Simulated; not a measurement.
# Heat capacity of YAu from its phonons

YAu in the cubic space group Pm3̄m, with a = 3.549 Å. The phonons behind the curve were computed with PBEsol by linear response on a 4 × 4 × 4 mesh of wavevectors, at the computed lattice constants.

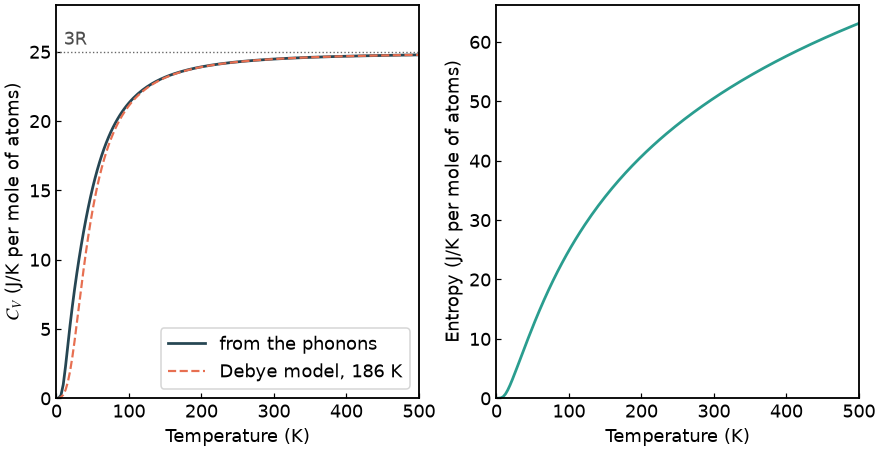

At 300 K the heat capacity is 24.5 J/K per mole of atoms, 98 % of the classical 3R = 24.9. Half of 3R is reached at 39 K and 90 % at 124 K. The highest phonon frequency is 182 cm⁻¹, which corresponds to 262 K: far below that temperature the stiffest modes are hardly excited. The dashed line is a Debye model with 186 K, taken from the second moment of the spectrum. It departs most near 25 K, where it is 3.7 J/K lower than the sum over the computed modes. The vibrational entropy at 300 K is 50.5 J/K per mole of atoms. The calculation is harmonic and at constant volume, so a measured heat capacity at constant pressure lies somewhat higher at high temperature.

Cost of the run (DFPT phonons, PBEsol, YAu, 2 atoms, k-mesh 12×12×12, cutoff 420 eV, q-mesh 4×4×4): 5.1 min of wall time on 4 threads of Intel Xeon Platinum 8259CL at 2.50GHz (Skylake/Cascade Lake), shared host.
